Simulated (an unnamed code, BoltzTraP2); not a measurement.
**NaCoO2: deformation potentials from strained cells**

Aim: how do the band edges of NaCoO2 move and split under small strains? The cell was relaxed beforehand at this level; its volume lies 13.0 % under that of the starting entry.

Method: DFT PBEsol, scalar-relativistic, plane waves, PAW, in the unnamed code.

**1. Set-up**

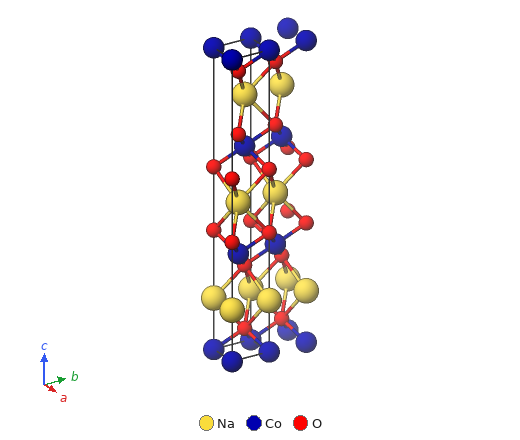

The starting structure, seen slightly off an axis (sodium yellow, cobalt blue, oxygen red). 1×2×1 cells are drawn. This picture shows the conventional cell, with its axes. Bonds to atoms that aren't drawn are left out. Some periodic images of atoms are drawn too.

**2. Tight relaxation**

The runs that follow take small differences, which need a base closer to rest than an ordinary relaxation gives.

input.yaml

```yaml
crystal:
  lattice:
    - [1.4364440261, 0.8293313451, 5.2580198891]
    - [-1.4364440261, 0.8293313451, 5.2580198891]
    - [0.0, -1.6586626903, 5.2580198891]
  atoms:
    - { symbol: Na, position: [0.8303787558, 0.8303787558, 0.8303787558] }
    - { symbol: Co, position: [0.0008842174, 0.0008842174, 0.0008842174] }
    - { symbol: O, position: [0.6054928623, 0.6054928623, 0.6054928623] }
    - { symbol: O, position: [0.3956001645, 0.3956001645, 0.3956001645] }
kpoints:
  mp_grid: { grid: [12, 12, 12] }
hamiltonian:
  xc: pbesol
scf:
  occupations: { method: fixed }
output:
  forces: true
  stress: true
  eigenvalues: true
  write_density: true
  write_potential: true
  elf: true
  volumetric_format: npy
relax:
  adjacent_minimum: "off"
  f_tol: 0.001
  max_steps: 60
  cell: { stress_tol: 0.01 }
```

Started as:

```sh
$ dft run input.yaml --threads 2 --pin off --max-ram 5120MiB --backend cpu --events-out ev --progress --plain --runs-dir out
```

Numbers of over 12 decimals in the logs are rounded to 6 here.

The log of the run:

```text
[...]
cell:  # Å, volume = 37.5791 Å³
    - [1.436363, 0.829285, 5.258079]
    - [-1.436363, 0.829285, 5.258079]
    - [0, -1.658569, 5.258079]
  atoms:
    - { symbol: Na, position: [0.830379, 0.830379, 0.830379] }
    - { symbol: Co, position: [0.000879963, 0.000879963, 0.000879963] }
    - { symbol: O, position: [0.605488, 0.605488, 0.605488] }
    - { symbol: O, position: [0.395609, 0.395609, 0.395609] }
[key lines of the parts left out:]
SCF converged after 7 iterations
Free energy (F): -7690.763443 eV
Fermi energy:    11.031621 eV
P = ⅓ Tr σ = 0.0019 GPa (0.019 kbar)
```

It took 35 s on 2 threads of Intel Xeon Platinum 8488C (Sapphire Rapids), shared host; peak memory 0.55 GiB; 68 s of CPU time.

This run has no spin polarisation, although Co can carry a moment.

Little changed from the start: no atom moved by 0.005 Å and no cell edge by 0.1 %.

This step gave:

```
free energy                         : -7690.7634 eV
pressure                            : 0.001889 GPa
energy per atom                     : -1922.6909 eV
volume per atom                     : 9.395 Å³
VBM k                               : 0.3333, -0.5, -0.5
CBM k                               : 0.1667, 0.4167, 0.4167
gap on the ground-state mesh        : 0.8308 eV
direct gap on the ground-state mesh : 0.8927 eV
```

**3. Curvature at the band edges**

Central differences along 13 directions give the curvature at each extremum. Two step lengths are used, which the caption names.

input.yaml

```yaml
crystal:
  lattice:
    - [1.4363629891, 0.8292845584, 5.2580791453]
    - [-1.4363629891, 0.8292845584, 5.2580791453]
    - [0.0, -1.6585691169, 5.2580791453]
  atoms:
    - { symbol: Na, position: [0.8303788645, 0.8303788645, 0.8303788645] }
    - { symbol: Co, position: [0.000879963, 0.000879963, 0.000879963] }
    - { symbol: O, position: [0.605488323, 0.605488323, 0.605488323] }
    - { symbol: O, position: [0.3956088495, 0.3956088495, 0.3956088495] }
kpoints:
  mp_grid: { grid: [12, 12, 12] }
hamiltonian:
  xc: pbesol
scf:
  occupations: { method: gaussian, width: 0.01 }
  n_extra_bands: 10
output:
  eigenvalues: true
  eigenstates:
    kpoints:
      - [0.156376136, 0.418988097, 0.418988097]
      - [0.15820497, 0.417159263, 0.418988097]
      - [0.157432014, 0.420043975, 0.416876341]
      - [0.16307093, 0.425682891, 0.425682891]
      - [0.158415935, 0.418441534, 0.41749486]
      - [0.156922698, 0.416948298, 0.420481334]
      - [0.162403251, 0.42242885, 0.423722032]
      - [0.152935382, 0.412960982, 0.414254163]
      [... 151 more points cut here ...]
checkpoint:
  read: start.run
  write: ck
  compress: false
  write_wavefunctions: false
  write_every: 100000
```

The log of the run:

```text
Warning: checkpoint.read: basis.xc_grid differs: saved 2, current 1 (points along each axis for each point of the dense box; where the key is left out runs that use forces, runs that use the stress, dielectric runs by a finite field, finite-displacement phonons, runs of phonons.displacement_patterns under a GGA or a meta-GGA, phonons by method: dfpt, dielectric runs by the response, runs on support functions, runs on [...]
[...]
--- Band table (eV; the first three rows and the last of 189) ---
  k-point 0: bands = [... 15 lower, 8.6772, 9.7984, 9.7984, 10.7159, 13.0815, 13.0815, 14.3200, 19.0930, ... 6 higher]
  k-point 1: bands = [... 15 lower, 8.4974, 9.9411, 10.0102, 10.7483, 12.8752, 13.0295, 14.6178, 19.4190, ... 6 higher]
  k-point 2: bands = [... 15 lower, 8.6624, 10.0565, 10.3368, 10.8040, 12.4666, 12.9176, 15.3170, 20.1843, ... 6 higher]
  k-point 188: bands = [... 15 lower, 8.7043, 9.7969, 9.7969, 10.9450, 13.0531, 13.0531, 15.8841, 17.8534, ... 6 higher]
[key lines of the parts left out:]
SCF converged after 2 iterations
Free energy (F): -7690.763439 eV
Fermi energy:    11.447032 eV
```

It took 8.9 s on 2 threads; peak memory 0.54 GiB.

This step gave:

| Quantity | Value |
| --- | --- |
| gap | 0.8247 eV |
| gap on the ground-state mesh | 0.8309 eV |
| least direct gap at the extrema | 0.9031 eV |

Principal masses from central differences at 0.008 and 0.03 1/Å; none where several bands meet, where no mass tensor could be fitted or where the gap at the point is too small for a parabola. Band extrema:

```
      band             point      k1      k2       k3  valleys in the zone  degeneracy  E - E_VBM (eV)  direct gap there (eV)  m1 (m_e)  m2 (m_e)  m3 (m_e)  DOS mass of one valley (m_e)  conductivity mass (m_e)  non-parabolicity (1/eV)
conduction  (0.16,0.42,0.42)  0.1564   0.419    0.419                    6           1          0.8247                 0.9031     0.639      1.28      1.46                          1.06                     0.99                        -
   valence  (0.34,0.51,0.51)  0.3436  -0.492   -0.492                    6           1               0                  1.196      2.12      4.48      27.6                           6.4                     4.11                        -
   valence    (0,0.26,-0.26)       0  0.2625  -0.2625                    6           1         -0.1766                   1.45      2.34       4.4      6.57                          4.08                     3.72                        -
```

The refined gap is 0.825 eV, 6 meV under the value on the ground-state mesh, which misses an extremum.

**4. Strained cell: uniform, +0.5 %**

Uniform scaling of the cell gives the volume potentials and the stiffness against it.

The cell differs from the one that the last finished run ended in (a 5.513 → 5.541 Å, b 5.513 → 5.541 Å, c 5.513 → 5.541 Å).

input.yaml

```yaml
crystal:
  lattice:
    - [1.4435448041, 0.8334309812, 5.284369541]
    - [-1.4435448041, 0.8334309812, 5.284369541]
    - [0.0, -1.6668619625, 5.284369541]
  atoms:
    - { symbol: Na, position: [0.8303788645, 0.8303788645, 0.8303788645] }
    - { symbol: Co, position: [0.000879963, 0.000879963, 0.000879963] }
    - { symbol: O, position: [0.605488323, 0.605488323, 0.605488323] }
    - { symbol: O, position: [0.3956088495, 0.3956088495, 0.3956088495] }
kpoints:
  mp_grid: { grid: [9, 9, 9] }
hamiltonian:
  xc: pbesol
scf:
  occupations: { method: gaussian, width: 0.01 }
  n_extra_bands: 7
output:
  forces: true
  stress: true
  eigenvalues: true
  eigenstates:
    kpoints:
      - [-0.156376136, -0.418988097, -0.418988097]
      - [-0.418988097, -0.156376136, -0.418988097]
      - [-0.418988097, -0.418988097, -0.156376136]
      - [-0.34362618, 0.491999435, 0.491999435]
      - [0.491999435, -0.34362618, 0.491999435]
      - [0.491999435, 0.491999435, -0.34362618]
  write_potential: true
  volumetric_format: npy
relax:
  adjacent_minimum: "off"
  f_tol: 0.002
  max_steps: 30
```

The log of the run:

```text
[...]
--- Relaxed structure (5 steps of the walk, 5 accepted, 0 SCFs on fresh bases) ---
  F+E_penalty+E_count = -7690.75962558 eV   max|allowed force component| = 1.531e-3 eV/Å
  atoms:
    - { symbol: Na, position: [0.830289, 0.830289, 0.830289] }
    - { symbol: Co, position: [0.00088698, 0.00088698, 0.00088698] }
    - { symbol: O, position: [0.605970, 0.605970, 0.605970] }
    - { symbol: O, position: [0.395210, 0.395210, 0.395210] }
[key lines of the parts left out:]
SCF converged after 6 iterations
Free energy (F): -7690.759626 eV
Fermi energy:    11.233133 eV
P = ⅓ Tr σ = -2.1571 GPa (-21.571 kbar)
```

Wall time 14 s (2 threads); peak memory 0.48 GiB; 27 s of CPU time.

Relaxation path:

```
step  energy less that of the first step (eV)  largest force component (eV/Å)
   1                                   0.0000                          0.1360
   2                                  -0.0007                          0.0696
   3                                  -0.0009                          0.0029
   4                                  -0.0009                          0.0030
   5                                  -0.0009                          0.0015
```

Forces are held to the 6 operations that the run works with; a distortion that breaks them can't arise in this run.

The relaxed structure:

```xyz
4
Lattice="1.4435 0.8334 5.2844 -1.4435 0.8334 5.2844 0.0000 -1.6669 5.2844" Properties=species:S:1:pos:R:3 pbc="T T T"
Na    0.0000    0.0000   13.1627
Co    0.0000    0.0000    0.0141
O     0.0000    0.0000    9.6065
O     0.0000    0.0000    6.2653
```

From the run's Fermi level; bands 1 to 19 are filled. Levels at the listed points:

```
     k1       k2       k3  band 17 (eV)  band 18 (eV)  band 19 (eV)  band 20 (eV)  band 21 (eV)  band 22 (eV)
-0.1564   -0.419   -0.419        -1.412       -0.9302       -0.5085        0.3735         1.376         5.278
 -0.419  -0.1564   -0.419        -1.412       -0.9302       -0.5085        0.3735         1.376         5.278
 -0.419   -0.419  -0.1564        -1.412       -0.9302       -0.5085        0.3735         1.376         5.278
-0.3436    0.492    0.492        -1.412         -1.12       -0.4238        0.7533         1.435         4.796
  0.492  -0.3436    0.492        -1.412         -1.12       -0.4238        0.7533         1.435         4.796
  0.492    0.492  -0.3436        -1.412         -1.12       -0.4238        0.7533         1.435         4.796
```

The pressure is -2.16 GPa.

**5. Strained cell: uniform, -0.5 %**

The same strain reversed: the difference of the two runs gives the linear term.

The cell differs from the one that the last finished run ended in (a 5.541 → 5.486 Å, b 5.541 → 5.486 Å, c 5.541 → 5.486 Å).

Changes to input.yaml since step 4:

```diff
@@ -2,5 +2,5 @@
   lattice:
-    - [1.4435448041, 0.8334309812, 5.284369541]
-    - [-1.4435448041, 0.8334309812, 5.284369541]
-    - [0.0, -1.6668619625, 5.284369541]
+    - [1.4291811742, 0.8251381356, 5.2317887496]
+    - [-1.4291811742, 0.8251381356, 5.2317887496]
+    - [0.0, -1.6502762713, 5.2317887496]
   atoms:
```

The log of the run:

```text
[...]
Crystal: 4 atoms, lattice volume = 37.018 Å³
Basis set: ecut = 420 eV, 719 PW (Γ), FFT grids on a1−a2, a2, −a2+a3, exchange–correlation on 40×80×40 points (8 copies of the dense FFT grid, shifted against one another)
Bands: 26, of which v1, the nominal top of the filled ones, is band 19 counted from 1 (18 counted from 0)
Symmetry: 6 space group operations
[...]
--- Relaxed structure (5 steps of the walk, 5 accepted, 0 SCFs on fresh bases) ---
  F+E_penalty+E_count = -7690.75935253 eV   max|allowed force component| = 1.406e-3 eV/Å
  atoms:
    - { symbol: Na, position: [0.830461, 0.830461, 0.830461] }
    - { symbol: Co, position: [0.000874926, 0.000874926, 0.000874926] }
    - { symbol: O, position: [0.605009, 0.605009, 0.605009] }
    - { symbol: O, position: [0.396012, 0.396012, 0.396012] }
[key lines of the parts left out:]
SCF converged after 4 iterations
Free energy (F): -7690.759353 eV
Fermi energy:    11.706559 eV
P = ⅓ Tr σ = 2.3210 GPa (23.210 kbar)
```

It took 15 s on 2 threads; peak memory 0.47 GiB; 28 s of CPU time.

The steps of the relaxation:

```
step  energy less that of the first step (eV)  largest force component (eV/Å)
   1                                   0.0000                          0.1441
   2                                  -0.0007                          0.0749
   3                                  -0.0010                          0.0027
   4                                  -0.0010                          0.0028
   5                                  -0.0010                          0.0014
```

Forces are held to the 6 operations that the run works with; a distortion that breaks them can't arise in this run.

The relaxed structure:

```xyz
4
Lattice="1.4292 0.8251 5.2318 -1.4292 0.8251 5.2318 0.0000 -1.6503 5.2318" Properties=species:S:1:pos:R:3 pbc="T T T"
Na    0.0000    0.0000   13.0344
Co    0.0000    0.0000    0.0137
O     0.0000    0.0000    9.4958
O     0.0000    0.0000    6.2156
```

From the run's Fermi level; bands 1 to 19 are filled. Levels at the listed points:

```
     k1       k2       k3  band 17 (eV)  band 18 (eV)  band 19 (eV)  band 20 (eV)  band 21 (eV)  band 22 (eV)
-0.1564   -0.419   -0.419        -1.481       -0.9505       -0.5201        0.4049         1.393          5.53
 -0.419  -0.1564   -0.419        -1.481       -0.9505       -0.5201        0.4049         1.393          5.53
 -0.419   -0.419  -0.1564        -1.481       -0.9505       -0.5201        0.4049         1.393          5.53
-0.3436    0.492    0.492        -1.466        -1.151        -0.448        0.7673          1.45         5.053
  0.492  -0.3436    0.492        -1.466        -1.151        -0.448        0.7673          1.45         5.053
  0.492    0.492  -0.3436        -1.466        -1.151        -0.448        0.7673          1.45         5.053
```

The pressure is 2.32 GPa.

**6. Strained cell: along x, +0.5 %**

A stretch along x gives the potentials and stresses for that axis.

Changes to input.yaml since step 5:

```diff
@@ -2,5 +2,5 @@
   lattice:
-    - [1.4291811742, 0.8251381356, 5.2317887496]
-    - [-1.4291811742, 0.8251381356, 5.2317887496]
-    - [0.0, -1.6502762713, 5.2317887496]
+    - [1.4435448041, 0.8292845584, 5.2580791453]
+    - [-1.4435448041, 0.8292845584, 5.2580791453]
+    - [0.0, -1.6585691169, 5.2580791453]
   atoms:
```

The log of the run:

```text
[...]
Crystal: 4 atoms, lattice volume = 37.767 Å³
Basis set: ecut = 420 eV, 743 PW (Γ), FFT grids on a1−a2, a2, −a2+a3, exchange–correlation on 40×80×40 points (8 copies of the dense FFT grid, shifted against one another)
Bands: 26, of which v1, the nominal top of the filled ones, is band 19 counted from 1 (18 counted from 0)
Symmetry: 2 space group operations
[...]
--- Relaxed structure (4 steps of the walk, 4 accepted, 0 SCFs on fresh bases) ---
  F+E_penalty+E_count = -7690.76251292 eV   max|allowed force component| = 7.884e-4 eV/Å
  atoms:
    - { symbol: Na, position: [0.830956, 0.830956, 0.829012] }
    - { symbol: Co, position: [0.00068282, 0.00068282, 0.00133379] }
    - { symbol: O, position: [0.605150, 0.605150, 0.606661] }
    - { symbol: O, position: [0.395568, 0.395568, 0.395350] }
[key lines of the parts left out:]
SCF converged after 6 iterations
Free energy (F): -7690.762513 eV
Fermi energy:    11.381649 eV
P = ⅓ Tr σ = -0.7831 GPa (-7.831 kbar)
```

The job ended after 27 s (2 threads; peak memory 0.56 GiB).

Hardly anything moved in the relaxation; the energy changed by under 0.2 meV an atom.

From the run's Fermi level; bands 1 to 19 are filled. Levels at the listed points:

```
     k1       k2       k3  band 17 (eV)  band 18 (eV)  band 19 (eV)  band 20 (eV)  band 21 (eV)  band 22 (eV)
-0.1564   -0.419   -0.419        -1.434       -0.9383       -0.5146        0.3796         1.384         5.376
 -0.419  -0.1564   -0.419        -1.434       -0.9383       -0.5146        0.3796         1.384         5.376
 -0.419   -0.419  -0.1564        -1.426       -0.9402       -0.5086        0.3922         1.377         5.384
-0.3436    0.492    0.492        -1.431        -1.129       -0.4299        0.7567         1.443         4.899
  0.492  -0.3436    0.492        -1.431        -1.129       -0.4299        0.7567         1.443         4.899
  0.492    0.492  -0.3436        -1.421        -1.135       -0.4291        0.7653         1.436         4.903
```

**7. Strained cell: along x, -0.5 %**

The opposite sign, so that central differences cancel the even orders.

Changes to input.yaml since step 6:

```diff
@@ -2,4 +2,4 @@
   lattice:
-    - [1.4435448041, 0.8292845584, 5.2580791453]
-    - [-1.4435448041, 0.8292845584, 5.2580791453]
+    - [1.4291811742, 0.8292845584, 5.2580791453]
+    - [-1.4291811742, 0.8292845584, 5.2580791453]
     - [0.0, -1.6585691169, 5.2580791453]
```

The log of the run:

```text
[...]
Crystal: 4 atoms, lattice volume = 37.391 Å³
Basis set: ecut = 420 eV, 735 PW (Γ), FFT grids on a1−a2, a2, −a2+a3, exchange–correlation on 40×80×40 points (8 copies of the dense FFT grid, shifted against one another)
Bands: 26, of which v1, the nominal top of the filled ones, is band 19 counted from 1 (18 counted from 0)
Symmetry: 2 space group operations
[...]
--- Relaxed structure (4 steps of the walk, 4 accepted, 0 SCFs on fresh bases) ---
  F+E_penalty+E_count = -7690.76246632 eV   max|allowed force component| = 1.229e-3 eV/Å
  atoms:
    - { symbol: Na, position: [0.829757, 0.829757, 0.831828] }
    - { symbol: Co, position: [0.00108958, 0.00108958, 0.000400923] }
    - { symbol: O, position: [0.605857, 0.605857, 0.604249] }
    - { symbol: O, position: [0.395653, 0.395653, 0.395877] }
[key lines of the parts left out:]
SCF converged after 6 iterations
Free energy (F): -7690.762466 eV
Fermi energy:    11.549639 eV
P = ⅓ Tr σ = 0.8044 GPa (8.044 kbar)
```

Run time: 33 s. Hardware: 2 threads; peak memory 0.56 GiB.

Hardly anything moved in the relaxation; the energy changed by under 0.2 meV an atom.

From the run's Fermi level; bands 1 to 19 are filled. Levels at the listed points:

```
     k1       k2       k3  band 17 (eV)  band 18 (eV)  band 19 (eV)  band 20 (eV)  band 21 (eV)  band 22 (eV)
-0.1564   -0.419   -0.419        -1.455       -0.9383       -0.5096        0.4023         1.389         5.435
 -0.419  -0.1564   -0.419        -1.455       -0.9383       -0.5096        0.4023         1.389         5.435
 -0.419   -0.419  -0.1564        -1.463       -0.9355       -0.5155        0.3898         1.396         5.426
-0.3436    0.492    0.492        -1.441        -1.138       -0.4377        0.7677         1.447         4.952
  0.492  -0.3436    0.492        -1.441        -1.138       -0.4377        0.7677         1.447         4.952
  0.492    0.492  -0.3436        -1.452        -1.131       -0.4384        0.7592         1.454         4.949
```

[end of part 1 of 2]

[Launcher and loader lines and one remark on files are left out of these logs.]

[Logs are printed without paths, hosts, clocks, repeated set-up lines and the standing remarks that a program may print on its own settings, such as how far it seeks lower states.]

[Hosts, paths, dates, database ids (printed as entryN), source tags and the programs' standing remarks are cut or masked in the printed files.]
